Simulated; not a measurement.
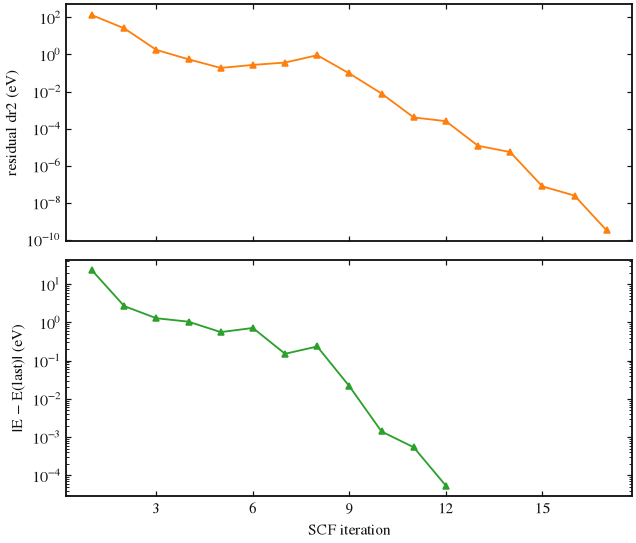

The plot shows the SCF iterations of a calculation: density residual dr2, distance of the Harris–Foulkes energy from its last value. Energy differences below 3 × 10⁻⁶ eV aren't drawn. dr2 is the charge part; the magnetisation has a residual of its own.

Mn$_{3}$Si (4 atoms in the cell, total charge +4), run with an electronic-structure code.

```
crystal:
  lattice:
    - [0.0, 2.7779501565, 2.7779501565]
    - [2.7779501565, 0.0, 2.7779501565]
    - [2.7779501565, 2.7779501565, 0.0]
  atoms:
    - { symbol: Mn, position: [0.5, 0.5, 0.5], spin: 2.36 }
    - { symbol: Mn, position: [0.25, 0.25, 0.25], spin: -0.63 }
    - { symbol: Mn, position: [0.75, 0.75, 0.75], spin: -0.63 }
    - { symbol: Si, position: [0.0, 0.0, 0.0] }
basis:
  ecutwfc: 420
kpoints:
  mp_grid: { grid: [14, 14, 14] }
hamiltonian:
  xc: pbesol
scf:
  occupations: { method: gaussian, width: 0.1 }
  max_iter: 75
output:
  forces: true
  eigenvalues: true
  stress: true
magnetization:
  spin_polarized: true
total_charge: 4
```

Run as:
```bash
dft run input.yaml --threads 1 --pin off --max-ram 2560MiB --backend cpu --events-out ev --progress --plain --runs-dir out
```

How did this run end?

Answer. The run converged; it took 17 iterations. The residual comes down, with one marked jump up, by a factor of about 2, at step 8.

Is anything amiss with this input?

Answer. The input holds a fault (a charge that the system can't hold). The SCF closed all the same, which doesn't make the results meaningful for the real system.

Timing: the run behind this (4 atoms in its input) took 33 s (wall time) on one thread of Arm Neoverse V2, with a peak memory of 0.52 GiB. The host was shared with other jobs. The program was a development build.
